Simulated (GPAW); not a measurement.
# Cost against accuracy in the optics of CoO, part 2 of 2

Settings are changed, step by step, from a base run on CoO.

GPAW 26.7.0; DFT, PBE, plane-wave PAW (GPAW data sets), scalar-relativistic, RPA, optical limit.

So far. Step 2 (Ground state): There are states at the Fermi level within the smearing, so the occupations stay smeared and the carriers get a Drude term. Step 6 (Fewer bands): Against step 4 (now bands 12), the main peak of the optical conductivity above 1 eV, first axis goes from 16.3 eV to 11.7 eV.

## 7. Coarser mesh, 12×12×12

The spectrum is a sum over the zone, so the mesh is the first thing to converge.

This step: DFT, PBE, plane-wave PAW (GPAW data sets), scalar-relativistic, bands at fixed density (GPAW 26.7.0).

Contents of nscf.py:

```python
from ase.dft.bandgap import bandgap
from gpaw import GPAW, FermiDirac

calc = GPAW('gs.gpw').fixed_density(kpts={'size': (12, 12, 12), 'gamma': True}, nbands=27, convergence={'bands': 21},
                                    occupations=FermiDirac(0.05), txt='nscf.txt')
print('gap (eV)', bandgap(calc, output=None)[0])
print('direct gap (eV)', bandgap(calc, direct=True, output=None)[0])
print('top band over the Fermi level (eV)', min(calc.get_eigenvalues(kpt=k)[20] for k in range(len(calc.get_ibz_k_points()))) - calc.get_fermi_level())
calc.write('full.gpw', mode='all')
```

Run with:

```sh
$ OMP_NUM_THREADS=1 python nscf.py
```

Numbers of over 12 decimals in the logs are rounded to 6 here.

Log:

```text
Diagonalizing LCAO Hamiltonian
Converting LCAO to pw mode
convergence criteria:
- Maximum integral of absolute [eigenst]ate change: 4e-08 eV^2 / valence electron
maximum number of iterations: 150

SCF iterations
|iter     |      energy | eigst |  dens |  magmom |
|iter:   1||             | +2.76 |       |  +2.8563|
|iter:   2||             | +0.76 |       |  +2.8563|
|iter:   3||             | +0.23 |       |  +2.8563|
[...]
|iter:   9||             | -6.60 |       |  +2.8563|
|iter:  10||             | -7.20 |       |  +2.8563|
|iter:  11||             | -7.52c|       |  +2.8563|
SCF steps: 11
  __  _  _
 | _ |_)|_||  |
 |__||  | ||/\| - 26.7.0

Versions:
  Python: 3.12.14
  ASE:    3.29.0
  Numpy:  2.5.5
  Scipy:  1.18.1
  Libxc:  7.0.0

Input parameters:
  mode=PW(ecut=450.000000),
  convergence={'bands': 21},
  gpts=array([15, 15, 15]),
  kpts=MonkhorstPack(size=(12, 12, 12), gamma=True),
  maxiter=150,
  nbands=27,
  occupations=Occupations(name='fermi-dirac', width=0.05, fixmagmom=False),
  parallel={},
  xc=XC(name='PBE')

--- standard output ---
gap (eV) 0.0
direct gap (eV) 0.0
top band over the Fermi level (eV) 29.999623
```

Run time: 33 s. Hardware: 1 thread of Arm Neoverse V1, shared host; peak memory 0.17 GiB.

## 8. Dielectric function on the coarser mesh, 12×12×12

This step: DFT, PBE, plane-wave PAW (GPAW data sets), scalar-relativistic, RPA, optical limit (GPAW 26.7.0).

Contents of df.py:

```python
from gpaw.response.df import DielectricFunction

df = DielectricFunction('full.gpw', frequencies={'type': 'nonlinear', 'domega0': 0.03, 'omega2': 8},
                        ecut=50,
                        eta=0.1,
                        nbands=21,
                        rate=0.03,
                        txt='df.txt')
for direction in ['x']:
    df.get_dielectric_function(xc='RPA', direction=direction, filename=f'df_{direction}.csv')
```

Run with:

```sh
$ OMP_NUM_THREADS=1 python df.py
```

Log:

```text
Using integrator: PointIntegrator
NonLinearFrequencyDescriptor(from 0.000 to 52.646 eV, 472 points)
Nonperiodic BCs:  [False False False]
Using integrator: PointIntegrator
NonLinearFrequencyDescriptor(from 0.000 to 52.646 eV, 472 points)
Nonperiodic BCs:  [False False False]
Using integrator: PointIntegrator

Calculating chi0 body with:
    Ground state adapter containing:
    Number of spins: 2
    Number of kpoints: 1728
    Number of irreducible kpoints: 72
    Number of completely occupied states: 4
    Number of partially occupied states: 9

[...]
Integral kind: spectral function wings

Calculating drude chi0 with:
    Number of frequency points:472
    Plasma frequency decay rate: 0.03 eV

    Ground state adapter containing:
    Number of spins: 2
    Number of kpoints: 1728
    Number of irreducible kpoints: 72
    Number of completely occupied states: 4
    Number of partially occupied states: 9

Symmetries of q_c:
    Direct symmetries (Uq -> q): 48
    Indirect symmetries (TUq -> q): 0
In total 48 allowed symmetries.

72 groups of equivalent kpoints. 95.833333% reduction.

Integral kind: intraband
Plasma frequency:
[[2.61+0.j 0.  +0.j 0.  +0.j]
 [0.  +0.j 2.61+0.j 0.  -0.j]
 [0.  +0.j 0.  -0.j 2.61+0.j]]
```

The job ended after 8.2 s (1 thread; peak memory 0.22 GiB).

This step gave:

* centre of weight of the strongest loss peak in the window: 22.24 eV

The sum runs over mesh points 0.21 Å⁻¹ apart with no interpolation, so peaks are partly noise of the mesh, and the Drude plasma energy, a sum over the Fermi surface, isn't converged.

The Im ε has structure finer than the step of the table below, so its rows give means over 1 eV, whole bins alone (the curve runs from 0.305 to 29.9 eV). Peaks (eV: height): base run 5.2: 5.88, 11.6: 3.66, 16.3: 3.38; dielectric function on the coarser mesh, 12×12×12 4.1: 4.90, 5.4: 6.40, 6.4: 4.88, 12.1: 3.55, 16.2: 3.40.

The runs together. The Im ε by photon energy; means over each step:

| photon energy (eV) | base run | dielectric function on the coarser mesh, 12×12×12 |
| --- | --- | --- |
| 1 | 7.96 | 7.97 |
| 2 | 2.06 | 2.06 |
| 3 | 1.34 | 1.36 |
| 4 | 3.56 | 3.51 |
| 5 | 5.63 | 5.73 |
| 6 | 4.56 | 4.52 |
| 7 | 3.62 | 3.56 |
| 8 | 2.57 | 2.61 |
| 9 | 1.86 | 1.90 |
| 10 | 2.09 | 2.04 |
| 11 | 2.94 | 2.97 |
| 12 | 3.21 | 3.21 |
| 13 | 2.43 | 2.43 |
| 14 | 2.23 | 2.23 |
| 15 | 2.48 | 2.48 |
| 16 | 2.70 | 2.71 |
| 17 | 2.25 | 2.23 |
| 18 | 1.31 | 1.33 |
| 19 | 0.963 | 0.947 |
| 20 | 1.08 | 1.09 |
| 21 | 0.812 | 0.799 |
| 22 | 0.734 | 0.730 |
| 23 | 0.547 | 0.560 |
| 24 | 0.519 | 0.521 |
| 25 | 0.470 | 0.458 |
| 26 | 0.428 | 0.428 |
| 27 | 0.406 | 0.416 |
| 28 | 0.517 | 0.506 |
| 29 | 0.627 | 0.640 |

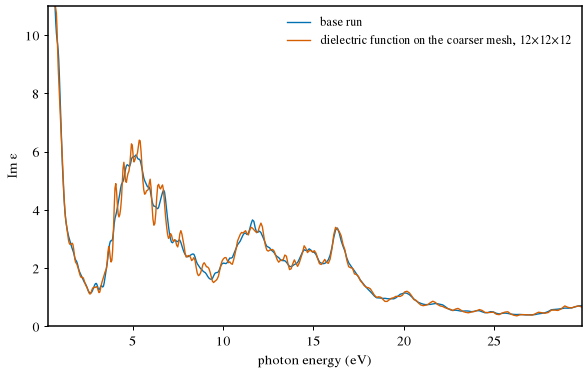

Im ε, plotted against photon energy.

The centre of weight of the strongest loss peak stays at 22.2 eV, in 19 % of the base run's time with the bands' step included (this step alone took 8.2 s, against 39 s).

## 9. Summary of results

| Quantity | Value |
| --- | --- |
| main peak of the optical conductivity above 1 eV, first axis | 16.3 eV |
| centre of weight of the strongest loss peak in the window, first axis | 22.2 eV |

The centre of weight of the loss peak changes by under 1 % in “dielectric function on the coarser mesh, 12×12×12”. The carriers' damping of 0.03 eV is typed, not computed; it shapes the response at the lowest energies. The magnetic state comes from one start and need not be the lowest. The sum runs over mesh points, so small or evenly spaced maxima can still be ripples of the mesh. The curves end at 30 eV, about where the summed bands run out. In this version of GPAW the matrix elements of the optical limit are incomplete, which can lower ε − 1 by up to a tenth where first-row anions or d states rule, and shift it by more in d metals. GPAW's carrier term has the form −ωp²/(ω + i·rate)², which damps like twice the rate and fails at low energy, so the curves leave the lowest energies out.

[Machine, clock and banner lines and Python warnings are left out of the logs.]

[Logs are printed without paths, hosts, clocks, repeated set-up lines and the standing remarks that a program may print on its own settings, such as how far it seeks lower states.]

[Hosts, paths, dates, database ids (printed as entryN), source tags and the programs' standing remarks are cut or masked in the printed files.]
